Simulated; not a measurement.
# ZnS (F-43m): Sn_Zn, q = −1

How does the lattice of ZnS (F-43m) respond to Sn_Zn at charge −1, and which states lie at the filling edge? The model is a cell of 54 host atoms with 1 Zn taken out and 1 Sn put in.

Program: an electronic-structure code. Level of theory: plane-wave PAW DFT, r2SCAN; relaxation and single points of a defect supercell at fixed charge in a uniform background. Results are calculated unless marked as measured.

## (1) Set-up

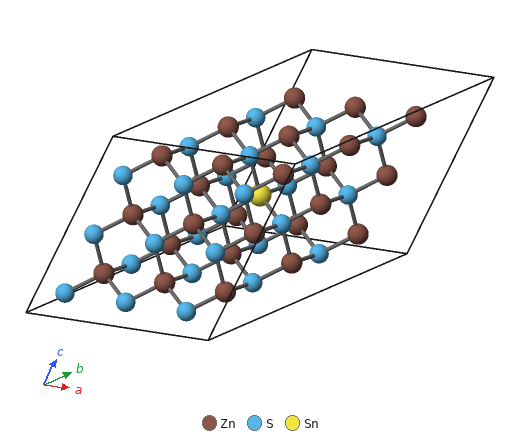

Start, viewed from a free direction; zinc brown, sulfur blue, tin yellow.

The cell holds 54 atoms: 26 Zn, 27 S and 1 Sn. Its edges and angles: a = 11.435 Å, b = 11.435 Å, c = 11.435 Å, α = 60.0°, β = 60.0°, γ = 60.0°. It derives from ZnS (space group F-43m). Nearest the centre at fractional (0.667, 0.333, 0.667): Sn47 at 0.00 Å, S22 at 2.33 Å, S40 at 2.33 Å, S24 at 2.33 Å, S28 at 2.33 Å, Zn43 at 3.81 Å, Zn35 at 3.81 Å, Zn11 at 3.81 Å. The cell carries charge −1.

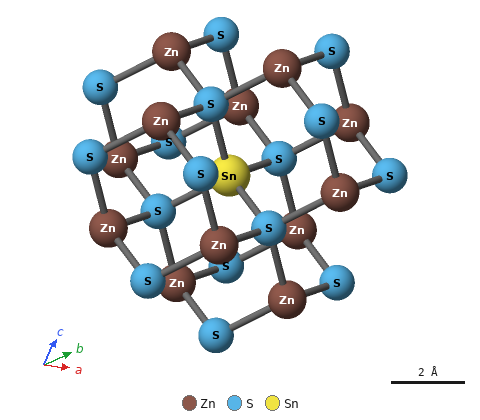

The atoms within 5 Å of the centre.

The host's dielectric constants go in as inputs: 6.09 for the electrons alone, 9.21 with the ions, computed on the host (DFPT, PBEsol, on the r2SCAN cell), and a cell off the functional's own equilibrium shifts the ionic part.

The cell's shortest repeat is 11.4 Å.

Spin is on, and the cell's moment is fixed at 1 μB.

## (2) Relaxing the atoms, r2SCAN

Random displacements of about 0.05 Å break the site symmetry at the start, so that the relaxation can reach a distorted minimum if there is one. Forces are taken at one point at (¼, ¼, ¼). The cell holds 1 electron more than the neutral one, with a uniform background that keeps it neutral on the whole. The electron count is odd, so at least one spin is unpaired; this run locks the moment at 1 μB.

The input, qm1_M1.relax/input.yaml:

```yaml
crystal:
  lattice:
    - [0.0, 8.08548368, 8.08548368]
    - [8.08548368, 0.0, 8.08548368]
    - [8.08548368, 8.08548368, 0.0]
  atoms:
    - { symbol: Zn, position: [0.0, 0.0, 0.0] }
    - { symbol: S, position: [0.25, 0.25, 0.25] }
    - { symbol: Zn, position: [0.0, 0.0, 0.33333333] }
    - { symbol: S, position: [0.25, 0.25, 0.58333333] }
    - { symbol: Zn, position: [0.0, 0.0, 0.66666667] }
    - { symbol: S, position: [0.25, 0.25, 0.91666667] }
    - { symbol: Zn, position: [0.0, 0.33333333, 0.0] }
    - { symbol: S, position: [0.25, 0.58333333, 0.25] }
    - { symbol: Zn, position: [0.0, 0.33333333, 0.33333333] }
    - { symbol: S, position: [0.25, 0.58333333, 0.58333333] }
    - { symbol: Zn, position: [0.0, 0.33333333, 0.66666667] }
    - { symbol: S, position: [0.25, 0.58333333, 0.91666667] }
    - { symbol: Zn, position: [0.0, 0.66666667, 0.0] }
    - { symbol: S, position: [0.25, 0.91666667, 0.25] }
    - { symbol: Zn, position: [0.0, 0.66666667, 0.33333333] }
    - { symbol: S, position: [0.25, 0.91666667, 0.58333333] }
    - { symbol: Zn, position: [0.0, 0.66666667, 0.66666667] }
    - { symbol: S, position: [0.25, 0.91666667, 0.91666667] }
    - { symbol: Zn, position: [0.33333333, 0.0, 0.0] }
    - { symbol: S, position: [0.58333333, 0.25, 0.25] }
    - { symbol: Zn, position: [0.33333333, 0.0, 0.33333333] }
    - { symbol: S, position: [0.58333333, 0.25, 0.58333333] }
    - { symbol: Zn, position: [0.33333333, 0.0, 0.66666667] }
    - { symbol: S, position: [0.58333333, 0.25, 0.91666667] }
    - { symbol: Zn, position: [0.33333333, 0.33333333, 0.0] }
    - { symbol: S, position: [0.58333333, 0.58333333, 0.25] }
    - { symbol: Zn, position: [0.33333333, 0.33333333, 0.33333333] }
    - { symbol: S, position: [0.58333333, 0.58333333, 0.58333333] }
    - { symbol: Zn, position: [0.33333333, 0.33333333, 0.66666667] }
    - { symbol: S, position: [0.58333333, 0.58333333, 0.91666667] }
    - { symbol: Zn, position: [0.33333333, 0.66666667, 0.0] }
    - { symbol: S, position: [0.58333333, 0.91666667, 0.25] }
    - { symbol: Zn, position: [0.33333333, 0.66666667, 0.33333333] }
    - { symbol: S, position: [0.58333333, 0.91666667, 0.58333333] }
    - { symbol: Zn, position: [0.33333333, 0.66666667, 0.66666667] }
    - { symbol: S, position: [0.58333333, 0.91666667, 0.91666667] }
    - { symbol: Zn, position: [0.66666667, 0.0, 0.0] }
    - { symbol: S, position: [0.91666667, 0.25, 0.25] }
    - { symbol: Zn, position: [0.66666667, 0.0, 0.33333333] }
    - { symbol: S, position: [0.91666667, 0.25, 0.58333333] }
    - { symbol: Zn, position: [0.66666667, 0.0, 0.66666667] }
    - { symbol: S, position: [0.91666667, 0.25, 0.91666667] }
    - { symbol: Zn, position: [0.66666667, 0.33333333, 0.0] }
    - { symbol: S, position: [0.91666667, 0.58333333, 0.25] }
    - { symbol: Zn, position: [0.66666667, 0.33333333, 0.33333333] }
    - { symbol: S, position: [0.91666667, 0.58333333, 0.58333333] }
    - { symbol: Sn, position: [0.66666667, 0.33333333, 0.66666667] }
    - { symbol: S, position: [0.91666667, 0.58333333, 0.91666667] }
    - { symbol: Zn, position: [0.66666667, 0.66666667, 0.0] }
    - { symbol: S, position: [0.91666667, 0.91666667, 0.25] }
    - { symbol: Zn, position: [0.66666667, 0.66666667, 0.33333333] }
    - { symbol: S, position: [0.91666667, 0.91666667, 0.58333333] }
    - { symbol: Zn, position: [0.66666667, 0.66666667, 0.66666667] }
    - { symbol: S, position: [0.91666667, 0.91666667, 0.91666667] }
  host:
    repeats: [3, 3, 3]
    atoms:
      - { symbol: Zn, position: [0.0, 0.0, 0.0] }
      - { symbol: S, position: [0.75, 0.75, 0.75] }
total_charge: -1
basis:
  ecutwfc: 500
  xc_grid: 2
hamiltonian:
  xc: r2scan
  pseudopotentials: { kind: paw, paw: { folder: soft_1 } }
kpoints:
  mp_grid: { grid: [1, 1, 1], shift: [0.25, 0.25, 0.25] }
magnetization:
  spin_polarized: true
  initial_magnetization: 1
  spin_locking: { lock_magnetization: hard }
scf:
  occupations: { method: fixed }
  max_iter: 100
output:
  forces: true
  charged_corrections:
    epsilon: 6.09
    static_epsilon: 9.21
    defect_position: [0.666667, 0.333333, 0.666667]
relax:
  f_tol: 0.02
  max_steps: 80
  random_displacement: { amplitude: 0.05, seed: 998 }
checkpoint:
  write: "../qm1_M1.relax.run"
  compress: false
  write_wavefunctions: true
  write_every: 100000
```

On the command line:

```bash
$ dft run input.yaml --threads 4 --pin off --max-ram 15073MiB --backend cpu --events-out ev --progress --plain --runs-dir out
```

Numbers of over 12 decimals in the logs are rounded to 6 here.

Log:

```text
[... repeated set-up lines and file paths are left out, and long positions are rounded to six places ...]
Warning: This run holds its total moment fixed (magnetization.spin_locking.lock_magnetization: hard) and mixes its density by anderson or broyden (scf.mixing.algorithm, typed or taken by auto). [...]
Engine: dft, aarch64-unknown-linux-gnu
Pseudopotentials: kind: paw
Pseudopotential: Zn, paw, valence charge 12, recommended cutoff 500 eV (meta_gga), soft_1/Zn.paw
Pseudopotential: S, paw, valence charge 6, recommended cutoff 500 eV (meta_gga), soft_1/S.paw
Pseudopotential: Sn, paw, valence charge 14, recommended cutoff 500 eV (meta_gga), soft_1/Sn.paw
Functional definition: r2SCAN
  parameter k0 = 0.174
  parameter k1 = 0.065
  parameter a1 = 4.9479
  exchange = r2scan_x(k0 = k0, k1 = k1, a1 = a1)
  correlation = r2scan_c
Crystal: 54 atoms, lattice volume = 1057.178 Å³
Basis set: ecut = 500 eV, 26813 PW (Γ), exchange–correlation on 180×180×180 points (8 copies of the dense FFT grid, shifted against one another)
Bands: 299, of which v1, the nominal top of the filled ones, is band 245 counted from 1 (244 counted from 0)
Symmetry: 1 space group operations
k-points: 1
Non-local potential: Zn, projectors of the file, l = 0: 2, l = 1: 2, l = 2: 3, l = 3: 1
Non-local potential: S, projectors of the file, l = 0: 2, l = 1: 2, l = 2: 1
Non-local potential: Sn, projectors of the file, l = 0: 2, l = 1: 2, l = 2: 2, l = 3: 1
PAW form: soft (Blöchl's): semilocal exchange-correlation on the pseudo side does not see the compensation charge
PAW frozen core: Zn, regenerated for the run's functional (the file was generated under x = pbe(κ = 0.804, μ = 0.219515), c = pbe(β = 0.066725))
PAW frozen core: S, regenerated for the run's functional (the file was generated under x = pbe(κ = 0.804, μ = 0.219515), c = pbe(β = 0.066725))
PAW frozen core: Sn, regenerated for the run's functional (the file was generated under x = pbe(κ = 0.804, μ = 0.219515), c = pbe(β = 0.066725))
PAW one-centre angular grid: Zn, 590 points (default); XC on 160 Gauss nodes
PAW one-centre angular grid: S, 302 points (default); XC on 160 Gauss nodes
PAW one-centre angular grid: Sn, 590 points (default); XC on 160 Gauss nodes
Initial density: superposition of atomic densities (chi_scale 0.1, normalization cell, long waves kept (reshape's long-wave potential 0.18 eV rms))
Starting moments: Σ|m| = 1 μB on 54 of 54 sites
Initial wavefunctions: pseudopotential atomic-orbital guess
Functional: x = r2scan, c = r2scan; τ floored in thin density (d = 2e-4 eV/Å³)
SCF iter   1: F=—  HF=-117000.359465 eV  |F-HF|=—  |Δ(HF+E_count)|=         —  Δρ=2.44e-2 (↑2.23e-2 ↓2.44e-2)  dr2=1.77e1  dr2_τ=1.10e-1  dr2_m=2.23e-2  M=1.000 μB ∫|m|=1.009 μB  β_m=1.20  ethr=3.10e-3  ⟨swp⟩=5.0  Hψ=2198  notcnv=0  defer=92
preconditioner: auto → Resta (q_TF=auto, 2.399 Å⁻¹)  ε∞=5.4  [insulator: Δε(μ)=0.283 eV  Ē_g=12.080 eV  n_scr=258 (ndim 8)  ℏωp=25.3 eV  f_vac=0.000  ε∞_Penn≈5.4]
spin=Collinear: Resta preconditioning applied to the charge; magnetization (m = ρ↑ − ρ↓) channel mixes plain (no charge-response kernel on spin).
SCF iter   2: F=—  HF=-116999.209704 eV  |F-HF|=—  |Δ(HF+E_count)|=    1.15e0  Δρ=1.43e-2 (↑1.43e-2 ↓1.41e-2)  dr2=7.18e0  dr2_τ=1.06e-2  dr2_m=8.60e-4  M=1.000 μB ∫|m|=1.101 μB  β_m=1.20  ethr=3.10e-3  ⟨swp⟩=3.0  Hψ=1094  notcnv=0  defer=97  κ⁻¹=1.0e0(r=1)
SCF iter   3: F=—  HF=-116998.907069 eV  |F-HF|=—  |Δ(HF+E_count)|=   3.03e-1  Δρ=5.49e-3 (↑5.35e-3 ↓5.49e-3)  dr2=1.08e0  dr2_τ=2.99e-3  dr2_m=2.85e-3  M=1.000 μB ∫|m|=1.176 μB  β_m=1.20  ethr=1.47e-3  ⟨swp⟩=4.5  Hψ=1011  notcnv=0  defer=103  κ⁻¹=3.3e-2(r=2)
SCF iter   4: F=—  HF=-116998.922532 eV  |F-HF|=—  |Δ(HF+E_count)|=   1.55e-2  Δρ=2.23e-3 (↑2.23e-3 ↓2.17e-3)  dr2=2.05e-1  dr2_τ=7.95e-4  dr2_m=1.28e-3  M=1.000 μB ∫|m|=1.134 μB  β_m=1.20  ethr=2.21e-4  ⟨swp⟩=3.0  Hψ=1143  notcnv=0  defer=105  κ⁻¹=8.5e-3(r=3)
SCF iter   5: F=—  HF=-116998.956328 eV  |F-HF|=—  |Δ(HF+E_count)|=   3.38e-2  Δρ=1.17e-3 (↑1.17e-3 ↓1.06e-3)  dr2=4.93e-2  dr2_τ=2.11e-4  dr2_m=3.41e-4  M=1.000 μB ∫|m|=1.113 μB  β_m=1.20  ethr=4.19e-5  ⟨swp⟩=3.0  Hψ=995  notcnv=0  defer=105  κ⁻¹=5.2e-3(r=4)
SCF iter   6: F=—  HF=-116998.966665 eV  |F-HF|=—  |Δ(HF+E_count)|=   1.03e-2  Δρ=6.71e-4 (↑5.92e-4 ↓6.71e-4)  dr2=1.14e-2  dr2_τ=4.51e-5  dr2_m=6.37e-5  M=1.000 μB ∫|m|=1.116 μB  β_m=1.20  ethr=1.01e-5  ⟨swp⟩=3.5  Hψ=993  notcnv=0  defer=105  κ⁻¹=3.7e-4(r=5)
SCF iter   7: F=—  HF=-116998.967403 eV  |F-HF|=—  |Δ(HF+E_count)|=   7.38e-4  Δρ=3.80e-4 (↑3.80e-4 ↓3.26e-4)  dr2=3.49e-3  dr2_τ=1.40e-5  dr2_m=4.15e-5  M=1.000 μB ∫|m|=1.123 μB  β_m=1.20  ethr=2.33e-6  ⟨swp⟩=2.0  Hψ=993  notcnv=0  defer=105  κ⁻¹=2.1e-4(r=6)
SCF iter   8: F=—  HF=-116998.968586 eV  |F-HF|=—  |Δ(HF+E_count)|=   1.18e-3  Δρ=1.10e-4 (↑1.10e-4 ↓1.10e-4)  dr2=3.73e-4  dr2_τ=2.13e-6  dr2_m=4.33e-6  M=1.000 μB ∫|m|=1.126 μB  β_m=1.20  ethr=7.14e-7  ⟨swp⟩=2.0  Hψ=1091  notcnv=0  defer=105  κ⁻¹=1.6e-5(r=7)
SCF iter   9: F=—  HF=-116998.968868 eV  |F-HF|=—  |Δ(HF+E_count)|=   2.82e-4  Δρ=7.20e-5 (↑7.20e-5 ↓7.19e-5)  dr2=1.42e-4  dr2_τ=6.72e-7  dr2_m=8.49e-7  M=1.000 μB ∫|m|=1.123 μB  β_m=1.20  ethr=7.63e-8  ⟨swp⟩=2.0  Hψ=989  notcnv=0  defer=105  κ⁻¹=4.6e-6(r=8)
SCF iter  10: F=—  HF=-116998.968963 eV  |F-HF|=—  |Δ(HF+E_count)|=   9.49e-5  Δρ=3.03e-5 (↑2.94e-5 ↓3.03e-5)  dr2=2.97e-5  dr2_τ=1.50e-7  dr2_m=3.85e-7  M=1.000 μB ∫|m|=1.122 μB  β_m=1.20  ethr=2.90e-8  ⟨swp⟩=2.0  Hψ=989  notcnv=0  defer=105  κ⁻¹=1.8e-6(r=8)
SCF iter  11: F=—  HF=-116998.968949 eV  |F-HF|=—  |Δ(HF+E_count)|=   1.43e-5  Δρ=1.58e-5 (↑1.58e-5 ↓1.57e-5)  dr2=9.12e-6  dr2_τ=5.68e-8  dr2_m=6.80e-8  M=1.000 μB ∫|m|=1.123 μB  β_m=1.20  ethr=2.04e-9  ⟨swp⟩=4.5  Hψ=2064  notcnv=0  κ⁻¹=3.3e-6(r=8)
SCF iter  12: F=—  HF=-116998.968941 eV  |F-HF|=—  |Δ(HF+E_count)|=   8.01e-6  Δρ=7.20e-6 (↑7.20e-6 ↓6.97e-6)  dr2=6.76e-7  dr2_τ=9.19e-9  dr2_m=7.54e-8  M=1.000 μB ∫|m|=1.123 μB  β_m=1.20  ethr=1.86e-9  ⟨swp⟩=4.0  Hψ=2009  notcnv=0  κ⁻¹=7.1e-6(r=8)
SCF iter  13: F=-116998.968943 eV  HF=-116998.968942 eV  |F-HF|=1.31e-6  |Δ(HF+E_count)|=   1.42e-6  Δρ=5.50e-6 (↑5.50e-6 ↓5.47e-6)  dr2=4.24e-7  dr2_τ=2.02e-9  dr2_m=4.32e-9  M=1.000 μB ∫|m|=1.123 μB  ethr=1.38e-10  ⟨swp⟩=4.0  Hψ=1787  notcnv=0
SCF 1 converged in 13 iterations: F = -116998.968943 eV  dr2 = 4.24e-7
  greatest PAW one-centre occupation: 0.991 electrons in one spin orbital (limit 2), on the Sn atom at site 46 (counted from 0), in its partial waves of l = 2
[...]
relax step  13: F+E_penalty+E_count = -117002.14680441 eV  Δ(F+E_penalty+E_count) = -4.947e-4 eV  max|allowed force component| = 4.201e-2 eV/Å  Δτ_max = 0.0280 Å  (9 SCF iters, dr2 threshold 2.09e-6 eV, accepted)
relax step  14: F+E_penalty+E_count = -117002.14782762 eV  Δ(F+E_penalty+E_count) = -1.023e-3 eV  max|allowed force component| = 3.707e-3 eV/Å  Δτ_max = 0.0181 Å  (8 SCF iters, dr2 threshold 1.29e-6 eV, accepted)
iter 1 solved again at ethr=5.58e-11 eV; its pass at ethr=3.10e-3 eV (dr2=2.73e-7 eV) is discarded
SCF iter   1: F=—  HF=-117002.147828 eV  |F-HF|=—  |Δ(HF+E_count)|=         —  Δρ=2.87e-6 (↑2.78e-6 ↓2.87e-6)  dr2=2.72e-7  dr2_τ=1.67e-9  dr2_m=3.41e-9  M=1.000 μB ∫|m|=1.120 μB  β_m=1.20  ethr=5.58e-11  ⟨swp⟩=1.0  Hψ=1520  notcnv=0  defer=105
SCF iter   2: F=—  HF=-117002.147828 eV  |F-HF|=—  |Δ(HF+E_count)|=   4.97e-8  Δρ=2.14e-6 (↑2.14e-6 ↓2.12e-6)  dr2=1.73e-7  dr2_τ=8.92e-10  dr2_m=1.55e-10  M=1.000 μB ∫|m|=1.120 μB  β_m=1.20  ethr=5.57e-11  ⟨swp⟩=2.0  Hψ=985  notcnv=0  defer=105  κ⁻¹=1.0e0(r=1)
SCF iter   3: F=—  HF=-117002.147828 eV  |F-HF|=—  |Δ(HF+E_count)|=   6.83e-8  Δρ=7.47e-7 (↑7.47e-7 ↓7.28e-7)  dr2=2.89e-8  dr2_τ=1.03e-10  dr2_m=8.89e-10  M=1.000 μB ∫|m|=1.120 μB  β_m=1.20  ethr=2.04e-11  ⟨swp⟩=3.0  Hψ=2080  notcnv=0  κ⁻¹=6.1e-2(r=2)
SCF iter   4: F=-117002.147828 eV  HF=-117002.147828 eV  |F-HF|=1.83e-9  |Δ(HF+E_count)|=   1.04e-8  Δρ=4.57e-7 (↑4.14e-7 ↓4.57e-7)  dr2=1.00e-8  dr2_τ=2.85e-11  dr2_m=1.07e-10  M=1.000 μB ∫|m|=1.120 μB  ethr=5.90e-12  ⟨swp⟩=3.5  Hψ=1581  notcnv=0
SCF 15 converged in 4 iterations: F = -117002.147828 eV  dr2 = 1.00e-8
relax step  15: F+E_penalty+E_count = -117002.14782768 eV  Δ(F+E_penalty+E_count) = -6.228e-8 eV  max|allowed force component| = 3.725e-3 eV/Å  Δτ_max = 0.0000 Å  (4 SCF iters, accepted)
NSCF: frozen V_eff on 1 k-points
the band table was solved once a step of the walk had ended and its energy, with any forces and stress, was formed, with the checks that follow a solve (2622 applications of the Hamiltonian). They found nothing against the state; [...]
iter 1 solved again at ethr=2.04e-12 eV; its pass at ethr=3.10e-3 eV (dr2=1.00e-8 eV) is discarded
SCF iter   1: F=—  HF=-117002.147828 eV  |F-HF|=—  |Δ(HF+E_count)|=         —  Δρ=4.57e-7 (↑4.15e-7 ↓4.57e-7)  dr2=1.00e-8  dr2_τ=2.85e-11  dr2_m=1.07e-10  M=1.000 μB ∫|m|=1.120 μB  β_m=1.20  ethr=2.04e-12  ⟨swp⟩=2.0  Hψ=2129  notcnv=0
SCF iter   2: F=-117002.147828 eV  HF=-117002.147828 eV  |F-HF|=9.46e-10  |Δ(HF+E_count)|=  2.91e-11  Δρ=3.22e-7 (↑3.22e-7 ↓3.14e-7)  dr2=6.50e-9  dr2_τ=1.59e-11  dr2_m=6.34e-12  M=1.000 μB ∫|m|=1.120 μB  ethr=2.04e-12  ⟨swp⟩=3.0  Hψ=1309  notcnv=0
SCF 16 converged in 2 iterations: F = -117002.147828 eV  dr2 = 6.50e-9
NSCF: frozen V_eff on 1 k-points
the band table was solved once a step of the walk had ended and its energy, with any forces and stress, was formed, with the checks that follow a solve (1814 applications of the Hamiltonian). They found nothing against the state; [...]
SCF converged after 2 iterations
Stability not checked: this state was not tested for a lower state beside it, because the mixer in use, unlike msr1, does not test its closes by its own steps (another_mixer; see scf.mixing.algorithm and scf.lower_state_search)
Magnetization: 1.0000 μB (245.0000 up, 244.0000 down)
Absolute magnetization: 1.1339 μB (∫|ρ↑−ρ↓|, with the PAW one-centre terms)
Spin contamination: 0.0049 ħ² per cell (⟨S²⟩ above its minimum at these occupations)
Per-site moments (μB) at R_I (Å): [(0.00402086, 0.958307), (-0.000343898, 0.950497), (0.000232468, 0.961967), [... 51 left out ...]
Free energy (F): -117002.147828 eV
Harris-Foulkes:  -117002.147828 eV  (|F-HF|=9.46e-10)
Internal energy: -117002.147828 eV  (E = F + TS)
E sigma→0 (E₀):  -117002.147828 eV
Fermi energy:    8.542968 (↑ 8.542968, ↓ 6.859831) eV
--- Per-component energies (eV) ---
  E_band       = -93.939033
  E_kinetic    = 6855.201446
  E_local      = -60307.786853  (includes V_loc(G=0)·N_el)
  E_nonlocal   = 22566.690410
  E_hartree    = 23203.400295
  E_xc         = -4218.166996
  E_vxc        = -3849.350809  (∫ρ·V_xc dr)
  E_paw        = -70881.099511  (= ΣΔE_a)
  E_vpaw       = -11953.698517  (= ΣTr[D̂ρ^β])
  E_aug_tail   = 0.001926  (compensation charges beyond the density's cutoff)
  E_vtau       = 188.201175  (kinetic-family band-sum trace: ∫τ·v_τ [+ j·A + Jᵃ·Aᵃ] dr)
  E_ewald      = -34213.412127
  E_core_change = -6.976419  (= ΣΔE_core)
  E_smearing   = -0.000000  (= −TS)
  E_closure    = -0.000000  (closes the sum)
  E_deformation_potential = -12.111671  (in the stress; not in F)
  Σ components = -117002.147828   (vs F -117002.147828, Δ=0.00e0)
--- Forces (eV/Å), atoms counted from 1 ---
  atom   1  Zn    -0.00081794     0.00001443    -0.00091193
  atom   2  S     -0.00132072    -0.00043383    -0.00120787
  [... 8 atoms left out ...]
  atom  11  Zn     0.00028645     0.00265190     0.00252979
  [... 10 atoms left out ...]
  atom  22  S     -0.00112912    -0.00134193    -0.00151206
  [... 1 atom left out ...]
  atom  24  S     -0.00230394    -0.00275400    -0.00195302
  atom  25  Zn     0.00106080    -0.00224743    -0.00065232
  [... 2 atoms left out ...]
  atom  28  S     -0.00250448    -0.00054671    -0.00369423
  [... 6 atoms left out ...]
  atom  35  Zn     0.00141835    -0.00119421    -0.00287436
  [... 4 atoms left out ...]
  atom  40  S      0.00120771    -0.00305786    -0.00354963
  [... 2 atoms left out ...]
  atom  43  Zn     0.00209566     0.00221026     0.00092420
  [... 3 atoms left out ...]
  atom  47  Sn    -0.00177132     0.00002710     0.00094580
  [... 5 atoms left out ...]
  atom  53  Zn     0.00292439     0.00103910     0.00313932
  [... 1 atom left out ...]
  max |Σ_I F_I| component: 1.33e-3 eV/Å
--- Charged-cell corrections in eV (Makov–Payne, q = -1.000 e, ε = 9.210) ---
  F (periodic)     = -117002.147828  (uncorrected; the corrections below are reported, never added to it)
  E_corr1          = +0.221642  (monopole, q²α_M/2εL)
  F Makov-Payne    = -117001.926185  (F + E_corr1; no measured alignment; for a localised charge, not one spread in a band: unchecked)
  no potential alignment in this run, which stands beside a crystal: run the host's input off dft write-host-input, and read the two finished runs by dft place-levels (neither reads a slab, a wire or a sheet, whose cell leaves a vacuum)
--- Band table (eV) ---
  k-point 0 ↑: bands = ["-14.3191", "-14.3190", "-14.1952", "-14.1952", [... 291 left out ...] "12.9095", "12.9834", "13.0197", "13.0198"]
  k-point 0 ↓: bands = ["-14.3006", "-14.3005", "-14.1209", "-14.1209", [... 291 left out ...] "12.9161", "13.0267", "13.0352", "13.0353"]
--- Relaxed structure (15 steps of the walk, 14 accepted, 0 SCFs on fresh bases) ---
  F+E_penalty+E_count = -117002.14782768 eV   max|allowed force component| = 3.725e-3 eV/Å
  atoms:
    - { symbol: Zn, position: [-0.000325, -0.001699, -0.001577] }
    - { symbol: S, position: [0.250396, 0.249710, 0.249070] }
    [... 8 atoms left out ...]
    - { symbol: Zn, position: [0.002364, 0.333072, 0.664781] }
    [... 10 atoms left out ...]
    - { symbol: S, position: [0.588157, 0.255197, 0.586924] }
    [... 1 atom left out ...]
    - { symbol: S, position: [0.563486, 0.230549, 0.962819] }
    - { symbol: Zn, position: [0.324097, 0.332438, 0.002473] }
    [... 2 atoms left out ...]
    - { symbol: S, position: [0.563411, 0.631263, 0.562181] }
    [... 6 atoms left out ...]
    - { symbol: Zn, position: [0.324070, 0.670776, 0.664154] }
    [... 4 atoms left out ...]
    - { symbol: S, position: [0.964307, 0.230430, 0.562119] }
    [... 2 atoms left out ...]
    - { symbol: Zn, position: [0.665995, 0.333042, 0.001239] }
    [... 3 atoms left out ...]
    - { symbol: Sn, position: [0.697308, 0.364301, 0.695890] }
    [... 5 atoms left out ...]
    - { symbol: Zn, position: [0.666028, 0.669394, 0.664798] }
    [... 1 atom left out ...]
```

It took 17 min on 4 threads of Arm Neoverse V1, shared host; peak memory 5 GiB.

(Part 1 of 2 ends here.)

[Logs are printed without paths, hosts, clocks, repeated set-up lines and the standing remarks that a program may print on its own settings, such as how far it seeks lower states.]

[Hosts, paths, dates, database ids (printed as entryN), source tags and the programs' standing remarks are cut or masked in the printed files.]

[A defect's name tells the site on which it was built; relaxed atoms can leave that site.]

[For some hosts the program warned that the k-mesh of the response run may be too coarse for force constants and the static dielectric constant; such warnings are not shown here.]
